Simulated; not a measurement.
## Single-point calculation, with input and output: C$_{2}$H$_{11}$BSi

- system: C$_{2}$H$_{11}$BSi
- method: RKS PBE0-D4/def2-TZVPP

The geometry is a transition state. The reaction was set up to form B1–H6 and Si2–H5 and to break B1–Si2 and H5–H6 (atoms counted from 1 in the order of the input); sticks are drawn by distance alone. The geometry comes from this level: PBE0-D4/def2-TZVP.

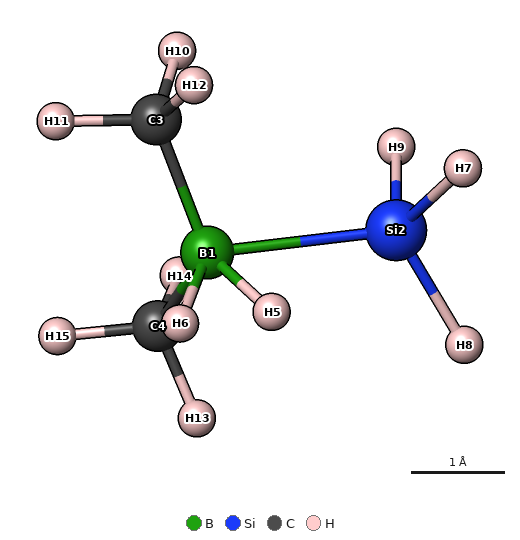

The input geometry (ball-and-stick view, seen at a tilt; atoms are numbered from 1 in the order of the input).

**Input file**
```yaml
crystal:
  periodic: [false, false, false]
  atoms:
    - {symbol: B, position_ang: [-0.257329, 0.349665, -0.148899]}
    - {symbol: Si, position_ang: [1.518948, -0.177181, 0.810150]}
    - {symbol: C, position_ang: [-0.120295, -0.191072, -1.654655]}
    - {symbol: C, position_ang: [-1.439944, -0.100364, 0.839689]}
    - {symbol: H, position_ang: [0.441669, 1.361870, 0.183957]}
    - {symbol: H, position_ang: [-0.418628, 1.630593, -0.280706]}
    - {symbol: H, position_ang: [2.764988, 0.207358, 0.090219]}
    - {symbol: H, position_ang: [1.635893, 0.282845, 2.222032]}
    - {symbol: H, position_ang: [1.403850, -1.659890, 0.801474]}
    - {symbol: H, position_ang: [0.056857, -1.270673, -1.663140]}
    - {symbol: H, position_ang: [-1.045344, -0.021410, -2.213587]}
    - {symbol: H, position_ang: [0.692536, 0.270480, -2.221347]}
    - {symbol: H, position_ang: [-1.435234, 0.416337, 1.803361]}
    - {symbol: H, position_ang: [-1.380234, -1.172613, 1.051381]}
    - {symbol: H, position_ang: [-2.417533, 0.074156, 0.380071]}
basis:
  gaussian: {orbitals: def2-TZVPP}
hamiltonian: {xc: pbe0, dispersion: d4}
output: {orbitals: {seedname: orbitals}}
```

Run on 8 threads of Intel Xeon @ 2.50GHz, 31 GiB of memory available, shared host.

Command:
```bash
dft run in.yaml --threads 8 --pin off --events-out ev --progress --plain --max-ram 19148MiB
```

**The program's output**
```
Functional definition: PBE0
  name "PBE0"
  cite "Adamo & Barone, J. Chem. Phys. 110, 6158 (1999) doi:10.1063/1.478522"
  cite "Perdew, Burke & Ernzerhof, Phys. Rev. Lett. 77, 3865 (1996) doi:10.1103/PhysRevLett.77.3865"
  parent pbe
  parameter a = 0.25
  parameter kappa = 0.804
  parameter beta = 0.06672455060314922
  exchange = (1 - a)*pbe_x(kappa = kappa, mu = beta*pi^2/3) + a*exact_x
  correlation = pbe_c(beta = beta)
1469 factors; their error is unknown
mean field evaluation 1: about -10789.8197 eV, gradient 6.6e1 eV
mean field evaluation 2: about -10782.3734 eV, gradient 8.1e1 eV
mean field evaluation 4: about -10800.3197 eV, gradient 2.9e0 eV
mean field evaluation 8: about -10800.3306 eV, gradient 2.5e-2 eV
mean field evaluation 16: about -10800.3349 eV, gradient 2.6e-5 eV
mean field -10800.33489292 eV, -396.9049865849 hartree, gradient 2.6e-5 eV, S^2 0.000000; 0 other end points of the search recorded, 0 dependent functions left out
reference -10800.33493020 eV, -396.9049879549 hartree; 21, 21 occupied and 268, 268 virtual orbitals, 1469 factors
Total energy: -10800.58501532 eV, -396.9141784134 hartree
```

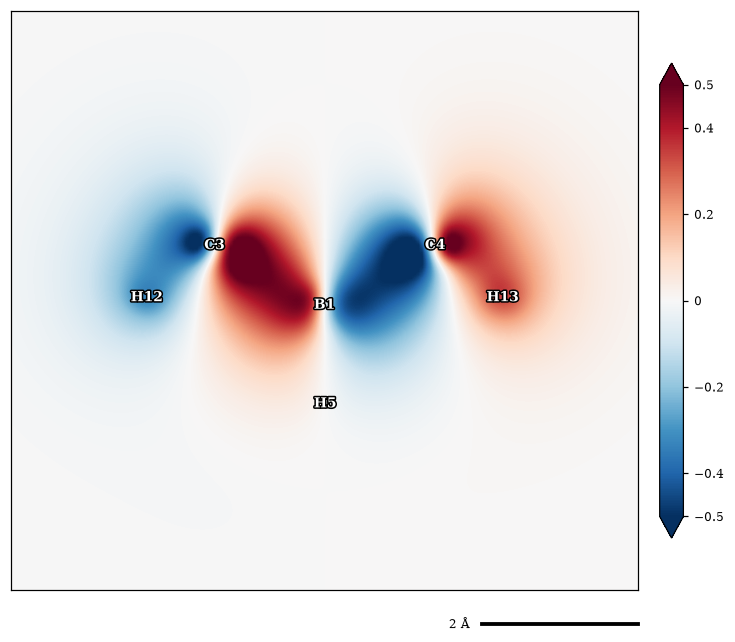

The HOMO−1 on the plane of atoms B1, C4 and H13 (values in Å⁻³ᐟ²; the overall sign is arbitrary). It lies mainly on C3 (25 %), C4 (25 %) and B1 (20 %). Its energy is −8.86 eV.

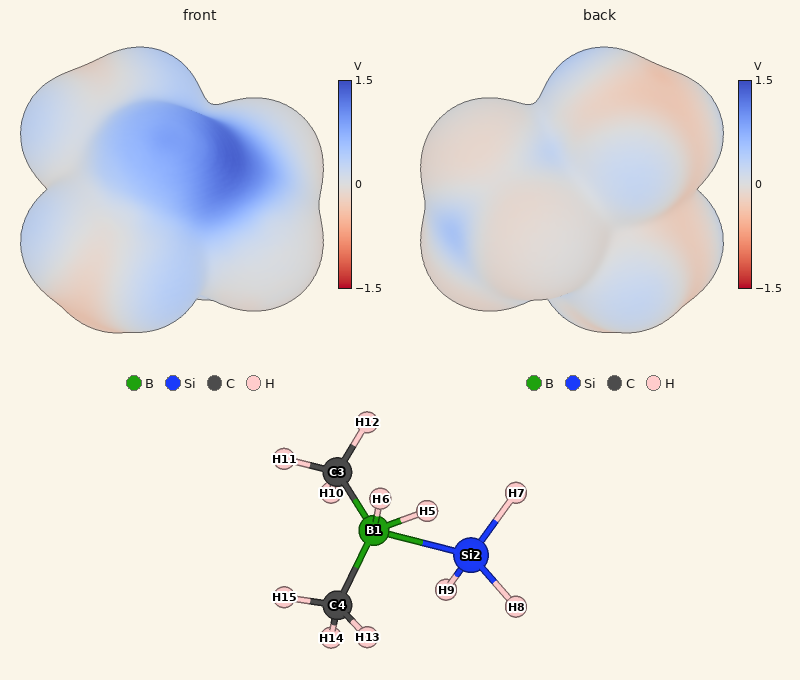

The molecular electrostatic potential painted on the density surface at 0.001 e/bohr³, seen at a tilt and from behind; the colour scale runs from red (negative) to blue (positive). The bare structure is drawn below in the same view.

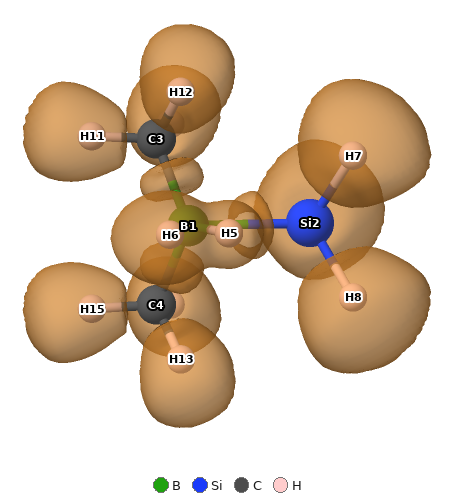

Isosurface of the ELF at 0.8 (orange), seen face on. Core shells and regions of very low density are left out. Along the contacts the grid gives the following. C–B (1.61 Å): the ELF peaks at about 0.95 between the atoms, which marks localised, shared-pair bonding.

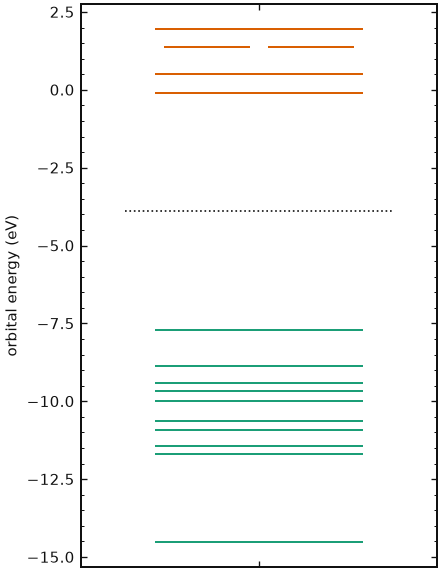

Orbital energies near the frontier; the dotted line parts filled from empty levels, and levels within 0.02 eV of each other stand side by side. Highest filled −7.71 eV, lowest empty −0.10 eV, 7.61 eV apart.

**Results in brief**

| quantity | value |
| --- | --- |
| outcome | converged |
| total energy | −10800.5850 eV |
| mean-field energy | −10800.3349 eV |
| dispersion energy | −0.2501 eV |
| SCF solution under orbital rotations | stable |
| HOMO | −7.71 eV |
| LUMO | −0.10 eV |
| wall time | 1.9 s (CPU time 12 s) |
| peak memory | 0.74 GiB |
